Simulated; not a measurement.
**P3C2: a trial structure relaxed**

Where does this trial cell of P3C2 go when cell and atoms are let free?

Method: DFT PBE, scalar-relativistic, plane waves, PAW.

1 further run of the same task is left out (it didn't finish).

**1. Starting point**

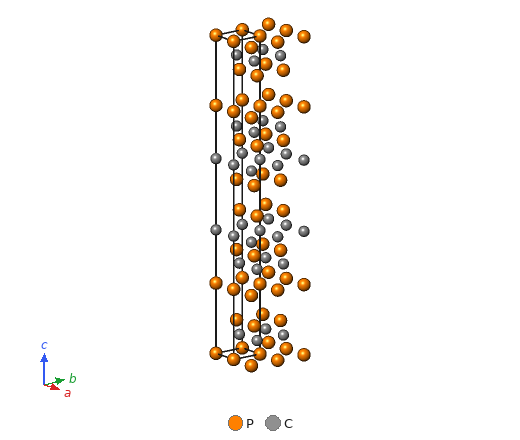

The starting structure, seen slightly off an axis (phosphorus orange, carbon grey). 2×2×1 cells are drawn. Atoms on the faces are drawn again on the opposite ones. The cell drawn here is the conventional one.

Coordinates:

```
CELL_PARAMETERS angstrom
1.64023 0.94699 7.95267
-1.64023 0.94699 7.95267
0.00000 -1.89397 7.95267
ATOMIC_POSITIONS crystal
P 0.77942 0.77942 0.77942
P 0.22058 0.22058 0.22058
P 0.00000 0.00000 0.00000
C 0.61192 0.61192 0.61192
C 0.38808 0.38808 0.38808
```

A structure generator made this guess: species swapped into a database cell of Hf3N2 (R-3m, No. 166), with P on the Hf sites and C on the N sites. Lengths come from tabulated atomic sizes and are only a guess.

**2. Probe: one point on a coarse mesh**

input.yaml

```yaml
crystal:
  lattice:
    - [1.64022662, 0.94698528, 7.95266548]
    - [-1.64022662, 0.94698528, 7.95266548]
    - [0.0, -1.89397056, 7.95266548]
  atoms:
    - { symbol: P, position: [0.77941865, 0.77941865, 0.77941865] }
    - { symbol: P, position: [0.22058135, 0.22058135, 0.22058135] }
    - { symbol: P, position: [0.0, 0.0, 0.0] }
    - { symbol: C, position: [0.61191553, 0.61191553, 0.61191553] }
    - { symbol: C, position: [0.38808447, 0.38808447, 0.38808447] }
basis:
  ecutwfc: 420
kpoints:
  mp_grid: { grid: [6, 6, 6] }
hamiltonian:
  xc: pbe
scf:
  occupations: { method: gaussian, width: 0.1 }
  lower_state_search: "off"
output:
  forces: true
  stress: true
  eigenvalues: true
```

Started as:

```bash
$ dft run input.yaml --threads 1 --pin off --max-ram 2560MiB --backend cpu --events-out ev --progress --plain --runs-dir out
```

What it wrote, cut to the lines that bear on the results:

```text
[...]
SCF converged after 7 iterations
Free energy (F): -2760.738679 eV
[...]
E sigma→0 (E₀):  -2760.733056 eV
Entropy (-TS):   -0.011247 eV (-2.249 meV/atom)
Fermi energy:    7.393720 eV
[...]
--- Forces (eV/Å), atoms counted from 1 ---
  atom   1  P      0.00000000     0.00000000    -2.25559106
  atom   2  P      0.00000000    -0.00000000     2.25559106
  atom   3  P     -0.00000000     0.00000000     0.00000000
  atom   4  C      0.00000000    -0.00000000    -1.05304906
  atom   5  C      0.00000000     0.00000000     1.05304906
[...]
--- Stress (GPa, compression-positive) ---
      -25.049054       0.000000       0.000000
        0.000000     -25.049054       0.000000
        0.000000       0.000000     -27.763628
  P = ⅓ Tr σ = -25.9539 GPa (-259.539 kbar)
--- Band table (eV; the first three rows and the last of 32) ---
  k-point 0: bands = ["-7.8257", "-5.8812", "-4.3644", "0.0883", "1.6611", "6.2759", "6.2759", "6.5795", "6.5795", "7.5085", "7.5574", "8.9075", "8.9076", "9.6301", "9.6929", "9.6929", "10.5524"]
[...]
```

Run time: 6.3 s. Hardware: 1 thread of Intel Xeon at 2.50GHz (Skylake/Cascade Lake), shared host; peak memory 0.35 GiB.

Read-out: pressure -26.0 GPa, largest force 2.26 eV/Å, gap on this mesh none (metal). A guess like this is first relaxed loosely on the coarse mesh.

**3. Spin check on a coarse mesh**

input.yaml, as its differences from that of step 2:

```diff
@@ -9,4 +9,4 @@
     - { symbol: P, position: [0.0, 0.0, 0.0] }
-    - { symbol: C, position: [0.61191553, 0.61191553, 0.61191553] }
-    - { symbol: C, position: [0.38808447, 0.38808447, 0.38808447] }
+    - { symbol: C, position: [0.61191553, 0.61191553, 0.61191553], spin: 1.0 }
+    - { symbol: C, position: [0.38808447, 0.38808447, 0.38808447], spin: 1.0 }
 basis:
@@ -24 +24,4 @@
   eigenvalues: true
+  populations: true
+magnetization:
+  spin_polarized: true
```

Started as:

```bash
$ dft run input.yaml --threads 1 --pin off --max-ram 2560MiB --backend cpu --events-out ev --progress --plain --runs-dir out
```

What it wrote, cut to the lines that bear on the results:

```text
[...]
SCF converged after 16 iterations
Magnetization: -0.0000 μB (11.5000 up, 11.5000 down)
Absolute magnetization: 0.0000 μB (∫|ρ↑−ρ↓|, with the PAW one-centre terms)
Spin contamination: 0.0000 ħ² per cell (⟨S²⟩ above its minimum at these occupations)
[...]
  k-point 0 ↑: bands = ["-7.8257", "-5.8811", "-4.3644", "0.0884", "1.6611", "6.2759", "6.2759", "6.5796", "6.5796", "7.5085", "7.5574", "8.9076", "8.9076", "9.6301", "9.6929", "9.6929", "10.5524", "12.1198"]
[...]
--- Löwdin populations: 5 sites ---
  site symbol       q [e]    m [muB]
     0      P      4.6774    -0.0000
     1      P      4.6774    -0.0000
     2      P      4.2774     0.0000
     3      C      4.5816    -0.0000
     4      C      4.5816    -0.0000
  spilling = 0.008890 (of n_electrons = 23.000000)
```

Run time: 25 s. Hardware: 1 thread of Intel Xeon at 2.50GHz (Skylake/Cascade Lake), shared host; peak memory 0.39 GiB.

By site:

```tsv
atom	Löwdin electrons
P1	4.68
P2	4.68
P3	4.28
C4	4.58
C5	4.58
```

The Löwdin counts miss 0.20 of the 23 electrons, which the atomic orbitals do not span, so they are no charges.

The same cell is solved with trial moments on C. The largest site moment that stays is 0.00 μB and the cell's total 0.00 μB. The workflow keeps spin only above 0.25 μB on a site, so the next run goes without spin.

(Part 1 of 3 ends here.)
